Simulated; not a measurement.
## CH$_{5}$AlBrF: geometry relaxation

The run: geometry relaxation of CH$_{5}$AlBrF. Method and program: RKS PBE0-D4/def2-SVP.

The input holds or restrains some coordinates. Figures and captions count atoms from 1; the log counts them from 0 in places.

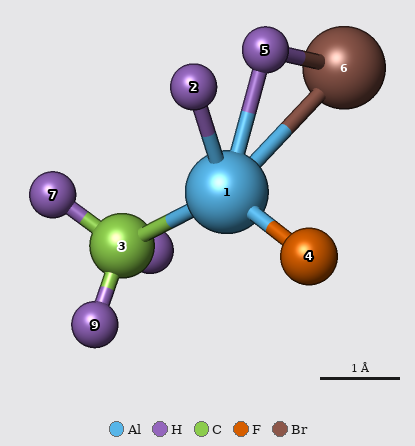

Figure 1. The input geometry (ball-and-stick view, seen at a tilt; atoms are numbered from 1 in the order of the input). Sticks mark near contacts. Bond lengths as drawn: Al–Br 2.47 Å, Al–C 1.97 Å, Al–F 1.65 Å, Al–H 1.67 to 1.88 Å, Br–H 1.64 Å and C–H 1.09 to 1.10 Å.

Results in brief:

| quantity | value |
| --- | --- |
| outcome | converged under the restraints of the input |
| total energy | −80452.2075 eV |
| mean-field energy | −80452.0625 eV |
| dispersion energy | −0.1450 eV |
| SCF solution under orbital rotations | stable |
| largest force (length of the vector) at the end, held atoms and coordinates included | 0.762 eV/Å |
| dipole moment | 2.09 D |
| hardware | 4 threads of Arm Neoverse V2, 23 GiB of memory available, shared host |
| wall time | 23 s (CPU time 79 s) |
| peak memory | 0.24 GiB |

Input:
```yaml
crystal:
  periodic: [false, false, false]
  atoms:
    - {symbol: Al, position_ang: [-0.545200, 0.265600, -0.347100]}
    - {symbol: H, position_ang: [0.189400, 0.839900, -1.734000]}
    - {symbol: C, position_ang: [0.330500, -1.228500, 0.590400]}
    - {symbol: F, position_ang: [-2.145800, 0.560200, -0.607400]}
    - {symbol: H, position_ang: [0.372100, 1.815100, -0.876100]}
    - {symbol: Br, position_ang: [0.239700, 2.388800, 0.649800]}
    - {symbol: H, position_ang: [1.280000, -1.480300, 0.108200]}
    - {symbol: H, position_ang: [0.564000, -1.026700, 1.641800]}
    - {symbol: H, position_ang: [-0.284800, -2.134100, 0.574400]}
basis:
  gaussian: {orbitals: def2-SVP}
hamiltonian: {xc: pbe0, dispersion: d4}
relax: {f_tol: 0.04, max_steps: 150, escape_saddle: false, constraints: [{distance: [0, 5]}, {distance: [1, 4]}, {distance: [0, 1]}, {distance: [4, 5]}]}
```

Launched with:
```bash
dft run in.yaml --threads 4 --pin off --events-out ev --progress --plain --max-ram 9574MiB
```

Output:
```
Functional definition: PBE0
  name "PBE0"
  cite "Adamo & Barone, J. Chem. Phys. 110, 6158 (1999) doi:10.1063/1.478522"
  cite "Perdew, Burke & Ernzerhof, Phys. Rev. Lett. 77, 3865 (1996) doi:10.1103/PhysRevLett.77.3865"
  parent pbe
  parameter a = 0.25
  parameter kappa = 0.804
  parameter beta = 0.06672455060314922
  exchange = (1 - a)*pbe_x(kappa = kappa, mu = beta*pi^2/3) + a*exact_x
  correlation = pbe_c(beta = beta)
1073 factors; integrals over basis functions are off by at most 3.6e-4 eV
mean field evaluation 1: about -80445.7474 eV, gradient 5.4e1 eV
mean field evaluation 2: about -80441.0118 eV, gradient 7.2e1 eV
mean field evaluation 4: about -80451.9469 eV, gradient 3.2e0 eV
mean field evaluation 8: about -80451.9812 eV, gradient 1.4e-1 eV
mean field -80451.98121573 eV, -2956.5557773665 hartree, gradient 3.7e-5 eV, S^2 0.000000; 0 other end points of the search recorded, 0 dependent functions left out
the calculation of the forces begins
reference -80451.98124551 eV, -2956.5557784609 hartree; 34, 34 occupied and 69, 69 virtual orbitals, 1073 factors
relax step   1: F+E_penalty+E_count = -80452.12611634 eV  Δ(F+E_penalty+E_count) = +0.000e0 eV  max|allowed force component| = 8.024e-1 eV/Å  Δτ_max = 0.0000 Å  (25 SCF iters, accepted)
  distance Al 0 - Br 5 held at 2.473430 Å   reaction = -2.8935e-1 eV/Å
  distance H 1 - H 4 held at 1.311635 Å   reaction = +7.4801e-1 eV/Å
  distance Al 0 - H 1 held at 1.671212 Å   reaction = -2.6340e-1 eV/Å
  distance H 4 - Br 5 held at 1.635553 Å   reaction = +5.2006e-2 eV/Å
these checks for a lower state are left out or cut short: starts, cluster_reference, orbital_swaps, neighbouring_geometries, increment
1073 factors; integrals over basis functions are off by at most 3.6e-4 eV
mean field evaluation 16: about -80451.9643 eV, gradient 5.7e0 eV
mean field -80452.03834376 eV, -2956.5578767828 hartree, gradient 2.6e-5 eV, S^2 0.000000; 0 other end points of the search recorded, 0 dependent functions left out
[... from here on the field's lines of each further geometry are left out, up to the last ...]
relax step   2: F+E_penalty+E_count = -80452.18310764 eV  Δ(F+E_penalty+E_count) = -5.699e-2 eV  max|allowed force component| = 3.162e-1 eV/Å  Δτ_max = 0.1387 Å  (27 SCF iters, accepted)
relax step   3: F+E_penalty+E_count = -80452.19135970 eV  Δ(F+E_penalty+E_count) = -8.252e-3 eV  max|allowed force component| = 7.125e-2 eV/Å  Δτ_max = 0.0676 Å  (26 SCF iters, accepted)
relax step   4: F+E_penalty+E_count = -80452.19283528 eV  Δ(F+E_penalty+E_count) = -1.476e-3 eV  max|allowed force component| = 4.797e-2 eV/Å  Δτ_max = 0.0188 Å  (28 SCF iters, accepted)
relax step   5: F+E_penalty+E_count = -80452.19069909 eV  Δ(F+E_penalty+E_count) = +2.136e-3 eV  max|allowed force component| = 1.873e-1 eV/Å  Δτ_max = 0.0534 Å  (27 SCF iters, rejected (line search))
relax step   6: F+E_penalty+E_count = -80452.19454358 eV  Δ(F+E_penalty+E_count) = -1.708e-3 eV  max|allowed force component| = 1.349e-2 eV/Å  Δτ_max = 0.0260 Å  (26 SCF iters, accepted)
relax step   7: F+E_penalty+E_count = -80452.19783178 eV  Δ(F+E_penalty+E_count) = -3.288e-3 eV  max|allowed force component| = 1.496e-1 eV/Å  Δτ_max = 0.0975 Å  (27 SCF iters, accepted)
relax step   8: F+E_penalty+E_count = -80452.19981056 eV  Δ(F+E_penalty+E_count) = -1.979e-3 eV  max|allowed force component| = 2.157e-1 eV/Å  Δτ_max = 0.0765 Å  (25 SCF iters, accepted)
relax step   9: F+E_penalty+E_count = -80452.20281412 eV  Δ(F+E_penalty+E_count) = -3.004e-3 eV  max|allowed force component| = 1.252e-1 eV/Å  Δτ_max = 0.0491 Å  (27 SCF iters, accepted)
relax step  10: F+E_penalty+E_count = -80452.20563024 eV  Δ(F+E_penalty+E_count) = -2.816e-3 eV  max|allowed force component| = 9.658e-2 eV/Å  Δτ_max = 0.0865 Å  (27 SCF iters, accepted)
relax step  11: F+E_penalty+E_count = -80452.20642471 eV  Δ(F+E_penalty+E_count) = -7.945e-4 eV  max|allowed force component| = 9.459e-2 eV/Å  Δτ_max = 0.0594 Å  (27 SCF iters, accepted)
relax step  12: F+E_penalty+E_count = -80452.20697640 eV  Δ(F+E_penalty+E_count) = -5.517e-4 eV  max|allowed force component| = 7.552e-2 eV/Å  Δτ_max = 0.0190 Å  (28 SCF iters, accepted)
relax step  13: F+E_penalty+E_count = -80452.20737093 eV  Δ(F+E_penalty+E_count) = -3.945e-4 eV  max|allowed force component| = 5.296e-2 eV/Å  Δτ_max = 0.0140 Å  (28 SCF iters, accepted)
the calculation of the forces begins
reference -80452.06246135 eV, -2956.5587630880 hartree; 34, 34 occupied and 69, 69 virtual orbitals, 1073 factors
relax step  14: F+E_penalty+E_count = -80452.20747175 eV  Δ(F+E_penalty+E_count) = -1.008e-4 eV  max|allowed force component| = 4.527e-3 eV/Å  Δτ_max = 0.0095 Å  (22 SCF iters, accepted)
```

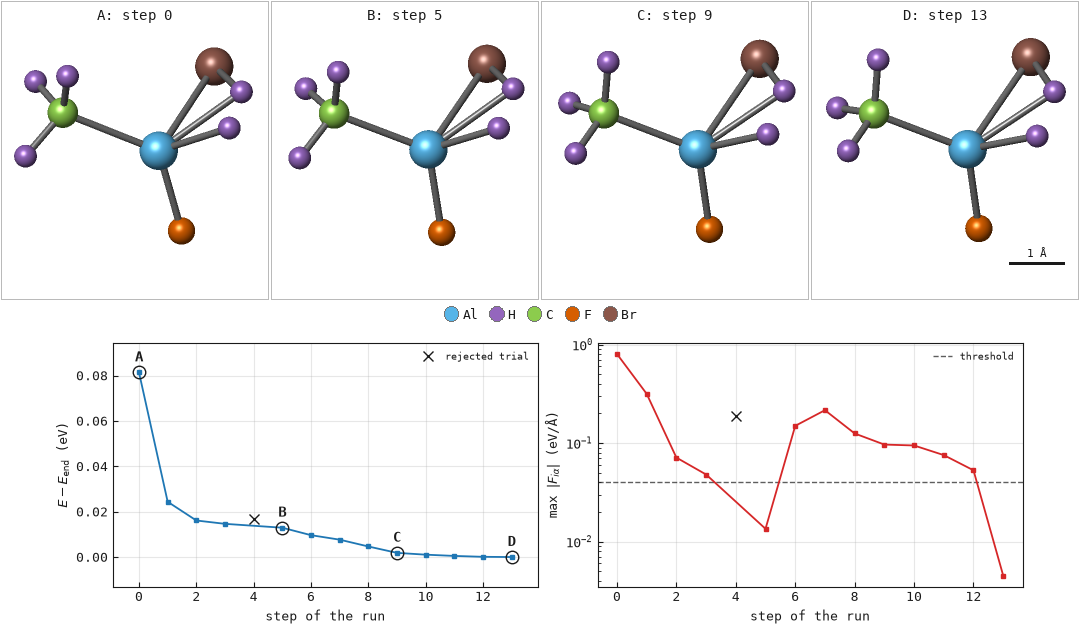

Figure 2. Frames of the restrained relaxation (ball-and-stick view, seen at a tilt) above the curves, on which the letters mark them (the first geometry is step 0 here and step 1 in the log).

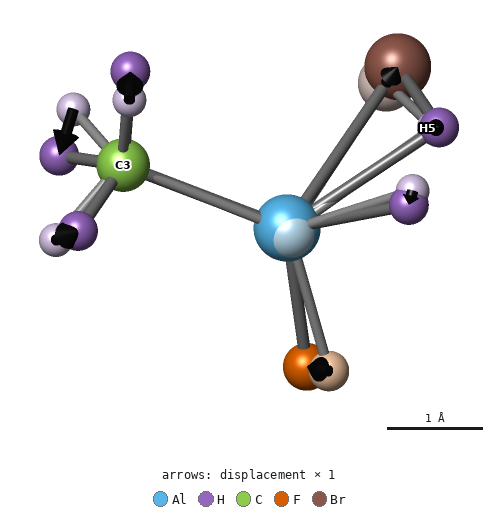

Figure 3. Start (faint) and end (solid) with the displacements as black arrows, at true length (ball-and-stick view, seen at a tilt). The two geometries are laid on each other by the best rigid fit. The largest move after the best rigid fit is that of H8, 0.52 Å. Largest moves by element: H 0.52 Å, F 0.35 Å, Br 0.29 Å, Al 0.07 Å, C 0.03 Å. Among the contacts that change: Al1–H5 1.877 → 1.920 Å, Al1–C3 1.969 → 1.934 Å, Al1–F4 1.648 → 1.671 Å, C3–H7 1.094 → 1.101 Å. Among the angles that change: F4–Al1–H5 106.4° → 113.3°, C3–Al1–F4 130.0° → 123.2°, H2–Al1–F4 103.6° → 109.0°. The energy falls by 0.081 eV in 13 geometry steps. The largest force component left free by the constraints goes from 0.8 to 0.0045 eV/Å. The line search rejected the trial step at point 4 (counted from 0) and went back. (Atoms are counted from 1 in the order of the input.)

```
  distance Al 0 - Br 5 held at 2.473430 Å   reaction = -3.9375e-1 eV/Å
  distance H 1 - H 4 held at 1.311635 Å   reaction = +7.6747e-1 eV/Å
  distance Al 0 - H 1 held at 1.671212 Å   reaction = -2.6343e-1 eV/Å
  distance H 4 - Br 5 held at 1.635553 Å   reaction = +1.4508e-1 eV/Å
1073 factors; integrals over basis functions are off by at most 4.5e-4 eV
mean field -80452.06243142 eV, -2956.5587619883 hartree, gradient 2.2e-5 eV, S^2 0.000000; 1 other end points of the search recorded, 0 dependent functions left out
the calculation of the forces begins
reference -80452.06246135 eV, -2956.5587630880 hartree; 34, 34 occupied and 69, 69 virtual orbitals, 1073 factors
Total energy: -80452.20750167 eV, -2956.5640932217 hartree
Atom 0 at    -0.543525     0.295894    -0.277351 Å, force    -0.261435    -0.406648     0.108162 eV/Å
Atom 1 at     0.057676     0.764467    -1.764612 Å, force     0.314788     0.664654     0.199269 eV/Å
Atom 2 at     0.316286    -1.214395     0.572328 Å, force     0.003230    -0.002653     0.003762 eV/Å
Atom 3 at    -2.197358     0.537357    -0.259573 Å, force     0.002464    -0.000287     0.001952 eV/Å
Atom 4 at     0.431823     1.774918    -1.016689 Å, force    -0.216860    -0.538860    -0.301228 eV/Å
Atom 5 at     0.477511     2.414833     0.487788 Å, force     0.158806     0.281028    -0.010834 eV/Å
Atom 6 at     1.411203    -1.183192     0.458781 Å, force    -0.000612     0.000449     0.001376 eV/Å
Atom 7 at     0.088183    -1.223291     1.650713 Å, force     0.000313    -0.000573    -0.000631 eV/Å
Atom 8 at    -0.041900    -2.166592     0.148614 Å, force    -0.000693     0.002890    -0.001828 eV/Å
Dipole moment:     0.433724    -0.029220    -0.023097 e Å
```

Trajectory as extended XYZ (Å, eV, eV/Å), 14 frames, from step=1 to step=14:
```
9
Properties=species:S:1:pos:R:3:forces:R:3 step=1 energy=-80452.12612
Al   -0.5452    0.2656   -0.3471    0.5948  -0.6865   0.4182
H     0.1894    0.8399   -1.7340    0.3232   0.6517   0.3626
C     0.3305   -1.2285    0.5904   -0.3213   0.2613  -0.2676
F    -2.1458    0.5602   -0.6074   -0.7713  -0.1403   0.0270
H     0.3721    1.8151   -0.8761    0.0346  -0.4228  -0.4824
Br    0.2397    2.3888    0.6498    0.1627   0.3214   0.0288
H     1.2800   -1.4803    0.1082    0.2312  -0.0247  -0.1932
H     0.5640   -1.0267    1.6418   -0.0722   0.2377   0.1713
H    -0.2848   -2.1341    0.5744   -0.1818  -0.1978  -0.0647
9
Properties=species:S:1:pos:R:3:forces:R:3 step=2 energy=-80452.18311
Al   -0.5504    0.2832   -0.3135    0.0785  -0.5497   0.0399
H     0.2097    0.8263   -1.6993    0.2723   0.7384   0.2328
C     0.3155   -1.2207    0.5705   -0.0951   0.0970  -0.0332
F    -2.1898    0.4405   -0.5529   -0.2050   0.0182   0.0702
H     0.4352    1.8364   -0.8936   -0.1426  -0.6457  -0.3711
Br    0.2885    2.4096    0.6312    0.0971   0.3205   0.0555
H     1.2861   -1.4448    0.1012    0.0304   0.0145   0.0053
H     0.5021   -0.9957    1.6323   -0.0034  -0.0035   0.0214
H    -0.2970   -2.1347    0.5240   -0.0322   0.0103  -0.0210
9
Properties=species:S:1:pos:R:3:forces:R:3 step=3 energy=-80452.19136
Al   -0.5371    0.2751   -0.3309   -0.3011  -0.4312   0.0936
H     0.2093    0.8288   -1.7199    0.2535   0.6628   0.2495
C     0.3153   -1.2186    0.5643    0.0297   0.0031  -0.0055
F    -2.1950    0.4436   -0.4855    0.0713  -0.0131  -0.0010
H     0.4553    1.8211   -0.8982   -0.1884  -0.5222  -0.3353
Br    0.2794    2.4083    0.6182    0.1707   0.2984   0.0055
H     1.3088   -1.4259    0.1312   -0.0464  -0.0039   0.0562
H     0.4546   -0.9958    1.6363   -0.0169  -0.0318  -0.0578
H    -0.2908   -2.1365    0.4845    0.0274   0.0378  -0.0053
9
Properties=species:S:1:pos:R:3:forces:R:3 step=4 energy=-80452.19283
Al   -0.5342    0.2767   -0.3281   -0.2824  -0.4278   0.0883
H     0.2033    0.8279   -1.7227    0.2545   0.6665   0.2479
C     0.3163   -1.2186    0.5641    0.0302  -0.0023   0.0020
F    -2.1922    0.4439   -0.4748    0.0480  -0.0083  -0.0017
H     0.4513    1.8228   -0.9048   -0.1844  -0.5259  -0.3364
Br    0.2862    2.4124    0.6118    0.1682   0.2954   0.0061
H     1.3164   -1.4223    0.1463   -0.0333   0.0021   0.0369
H     0.4392   -1.0061    1.6396   -0.0175  -0.0210  -0.0358
H    -0.2864   -2.1367    0.4685    0.0168   0.0214  -0.0074
9
Properties=species:S:1:pos:R:3:forces:R:3 step=5 energy=-80452.19070 accepted=F
Al   -0.5216    0.2751   -0.3191   -0.2551  -0.3450   0.0529
H     0.1986    0.8221   -1.7244    0.1820   0.6998   0.2145
C     0.3311   -1.2174    0.5703   -0.1873   0.0325  -0.1119
F    -2.1823    0.4413   -0.4586    0.0984  -0.0272   0.0272
H     0.4081    1.8434   -0.9285   -0.0800  -0.5871  -0.3019
Br    0.3129    2.4138    0.6014    0.1148   0.3304  -0.0004
H     1.3363   -1.4310    0.1858    0.1144   0.0060  -0.0325
H     0.4061   -1.0337    1.6500    0.0094   0.0104   0.1287
H    -0.2893   -2.1135    0.4231    0.0034  -0.1198   0.0234
9
Properties=species:S:1:pos:R:3:forces:R:3 step=6 energy=-80452.19454
Al   -0.5290    0.2789   -0.3229   -0.2597  -0.4272   0.0730
H     0.1900    0.8290   -1.7277    0.2690   0.6728   0.2527
C     0.3192   -1.2186    0.5655   -0.0116   0.0000  -0.0050
F    -2.1867    0.4419   -0.4659    0.0122  -0.0003   0.0107
H     0.4434    1.8253   -0.9132   -0.1762  -0.5316  -0.3498
Br    0.2997    2.4167    0.6049    0.1581   0.2916   0.0106
H     1.3264   -1.4180    0.1672    0.0091   0.0044   0.0127
H     0.4181   -1.0202    1.6449   -0.0093  -0.0077   0.0040
H    -0.2811   -2.1350    0.4471    0.0084  -0.0019  -0.0090
9
Properties=species:S:1:pos:R:3:forces:R:3 step=7 energy=-80452.19783
Al   -0.5187    0.2839   -0.3138   -0.2788  -0.4141   0.0888
H     0.1644    0.8203   -1.7416    0.2501   0.6778   0.2392
C     0.3221   -1.2195    0.5662    0.0328  -0.1080   0.1094
F    -2.1796    0.4518   -0.4080    0.0106   0.0098  -0.0017
H     0.4249    1.8292   -0.9449   -0.1451  -0.5374  -0.3320
Br    0.3390    2.4268    0.5751    0.1481   0.2866  -0.0018
H     1.3637   -1.3817    0.2383   -0.0943   0.0209   0.0313
H     0.3338   -1.0661    1.6623   -0.0115  -0.0224  -0.1496
H    -0.2498   -2.1446    0.3665    0.0881   0.0869   0.0164
9
Properties=species:S:1:pos:R:3:forces:R:3 step=8 energy=-80452.19981
Al   -0.5184    0.2867   -0.3064   -0.3048  -0.3986   0.1000
H     0.1330    0.8139   -1.7523    0.2806   0.6600   0.2338
C     0.3235   -1.2191    0.5681    0.0481  -0.1427   0.1336
F    -2.1805    0.4656   -0.3664    0.0300   0.0057  -0.0023
H     0.4273    1.8209   -0.9651   -0.1779  -0.5282  -0.3194
Br    0.3708    2.4292    0.5520    0.1593   0.2801  -0.0078
H     1.3881   -1.3415    0.2957   -0.1563   0.0210   0.0357
H     0.2671   -1.1031    1.6694    0.0020  -0.0225  -0.2157
H    -0.2111   -2.1526    0.3050    0.1190   0.1251   0.0422
9
Properties=species:S:1:pos:R:3:forces:R:3 step=9 energy=-80452.20281
Al   -0.5286    0.2922   -0.2970   -0.2738  -0.4477   0.0916
H     0.1194    0.8003   -1.7512    0.2829   0.6805   0.2230
C     0.3192   -1.2174    0.5684    0.0561  -0.0978   0.0655
F    -2.1898    0.4763   -0.3498    0.0198   0.0251   0.0077
H     0.4299    1.8108   -0.9747   -0.1805  -0.5502  -0.3271
Br    0.4008    2.4258    0.5405    0.1426   0.2786   0.0009
H     1.3933   -1.3011    0.3230   -0.1252   0.0157   0.0300
H     0.2304   -1.1246    1.6669    0.0047  -0.0156  -0.1200
H    -0.1746   -2.1623    0.2738    0.0733   0.1113   0.0285
9
Properties=species:S:1:pos:R:3:forces:R:3 step=10 energy=-80452.20563
Al   -0.5381    0.2887   -0.2953   -0.2864  -0.4137   0.1358
H     0.0896    0.7855   -1.7623    0.3009   0.6466   0.2195
C     0.3190   -1.2169    0.5708    0.0032  -0.0682  -0.0386
F    -2.1951    0.5172   -0.3047    0.0344  -0.0184  -0.0092
H     0.4352    1.7883   -0.9908   -0.2072  -0.5119  -0.3050
Br    0.4303    2.4134    0.5206    0.1731   0.2794  -0.0174
H     1.4063   -1.2408    0.3825   -0.0835   0.0016   0.0268
H     0.1628   -1.1629    1.6622    0.0103  -0.0120  -0.0551
H    -0.1102   -2.1724    0.2170    0.0552   0.0966   0.0431
9
Properties=species:S:1:pos:R:3:forces:R:3 step=11 energy=-80452.20642
Al   -0.5455    0.2927   -0.2845   -0.2604  -0.4231   0.1149
H     0.0707    0.7711   -1.7625    0.2907   0.6713   0.2043
C     0.3176   -1.2137    0.5729   -0.0086  -0.0666  -0.0192
F    -2.2011    0.5284   -0.2859    0.0315  -0.0038   0.0092
H     0.4260    1.7817   -1.0056   -0.1834  -0.5470  -0.3041
Br    0.4712    2.4043    0.5061    0.1415   0.2945  -0.0120
H     1.4111   -1.1992    0.4247   -0.0810  -0.0041   0.0273
H     0.1182   -1.1947    1.6591    0.0234  -0.0156  -0.0737
H    -0.0683   -2.1705    0.1759    0.0463   0.0946   0.0532
9
Properties=species:S:1:pos:R:3:forces:R:3 step=12 energy=-80452.20698
Al   -0.5455    0.2955   -0.2794   -0.2685  -0.4214   0.1021
H     0.0592    0.7699   -1.7634    0.3356   0.6596   0.2086
C     0.3163   -1.2140    0.5722    0.0116  -0.0449   0.0025
F    -2.2005    0.5312   -0.2751    0.0106   0.0010   0.0114
H     0.4390    1.7728   -1.0083   -0.2349  -0.5299  -0.3166
Br    0.4707    2.4129    0.4965    0.1618   0.2761  -0.0047
H     1.4111   -1.1899    0.4384   -0.0618  -0.0059   0.0194
H     0.1053   -1.2083    1.6558    0.0177  -0.0100  -0.0562
H    -0.0558   -2.1701    0.1631    0.0279   0.0755   0.0335
9
Properties=species:S:1:pos:R:3:forces:R:3 step=13 energy=-80452.20737
Al   -0.5439    0.2959   -0.2797   -0.2072  -0.4291   0.1238
H     0.0603    0.7656   -1.7654    0.3134   0.6666   0.2081
C     0.3167   -1.2133    0.5720   -0.0030   0.0020  -0.0042
F    -2.1963    0.5336   -0.2635   -0.0530   0.0102  -0.0011
H     0.4319    1.7732   -1.0124   -0.2093  -0.5261  -0.3162
Br    0.4744    2.4138    0.4919    0.1573   0.2793  -0.0115
H     1.4111   -1.1871    0.4519   -0.0026  -0.0016  -0.0003
H     0.0949   -1.2167    1.6517   -0.0014  -0.0013  -0.0006
H    -0.0492   -2.1650    0.1537    0.0058  -0.0001   0.0020
9
Properties=species:S:1:pos:R:3:forces:R:3 step=14 energy=-80452.20747
Al   -0.5435    0.2959   -0.2774   -0.2614  -0.4066   0.1082
H     0.0577    0.7645   -1.7646    0.3148   0.6647   0.1993
C     0.3163   -1.2144    0.5723    0.0032  -0.0027   0.0038
F    -2.1974    0.5374   -0.2596    0.0025  -0.0003   0.0020
H     0.4318    1.7749   -1.0167   -0.2169  -0.5389  -0.3012
Br    0.4775    2.4148    0.4878    0.1588   0.2810  -0.0108
H     1.4112   -1.1832    0.4588   -0.0006   0.0004   0.0014
H     0.0882   -1.2233    1.6507    0.0003  -0.0006  -0.0006
H    -0.0419   -2.1666    0.1486   -0.0007   0.0029  -0.0018
```

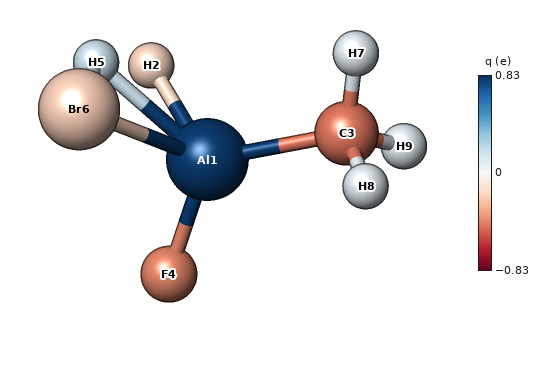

Figure 4. Mulliken charges, as the colour of each atom (ball-and-stick view, seen at a tilt; atoms are numbered from 1 in the order of the input). By element: Al +0.79, H −0.17 to +0.17, C −0.44, F −0.40 and Br −0.19 e.
